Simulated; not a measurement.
# GeSe: valence photoemission at three photon energies

GeSe in the orthorhombic space group Pnma, a = 10.790 Å, b = 3.820 Å and c = 4.380 Å. Computed with PBEsol (a plane-wave cutoff of 420 eV and 4 × 8 × 6 k-points); the density of states was taken on 4 × 10 × 10 k-points. Each shell's density of states is weighted with its atomic cross section and its angular factor (unpolarised light, analyser at 45°) and broadened (Gaussian of 0.1 eV, Lorentzian of 0.1 eV growing by 0.05 eV per eV of depth).

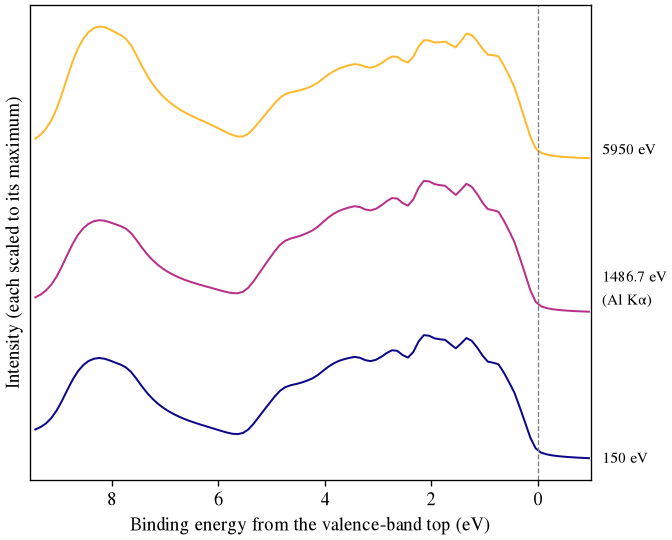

Shares of the plotted intensity:

| photon energy | Se 4p (%) | Ge 4s (%) | Ge 3d (%) | Ge 4p (%) |
| --- | --- | --- | --- | --- |
| 150 eV | 45 | 19 | 19 | 11 |
| 1486.7 eV (Al Kα) | 57 | 22 | 2 | 13 |
| 5950 eV | 45 | 35 | 0 | 9 |

Ge 4s gives 19 % of the plotted intensity at 150 eV and 35 % at 5950 eV. Other strong lines lie outside the plot: Se 4s at 12.9 eV and Ge 3d at 24.5 eV. Measured levels of such inner shells lie deeper. With the lifetime broadening chosen here, their tails reach into the plot and count in the shares.

Kohn–Sham levels stand in for ionisation energies here, which is an approximation.

Run time: 34 s on 4 threads of Arm Neoverse V1, shared host (SCF, fields at the nuclei and DOS, PBEsol, GeSe, 8 atoms, k-mesh 4×8×6, cutoff 420 eV, dense mesh 4×10×10).
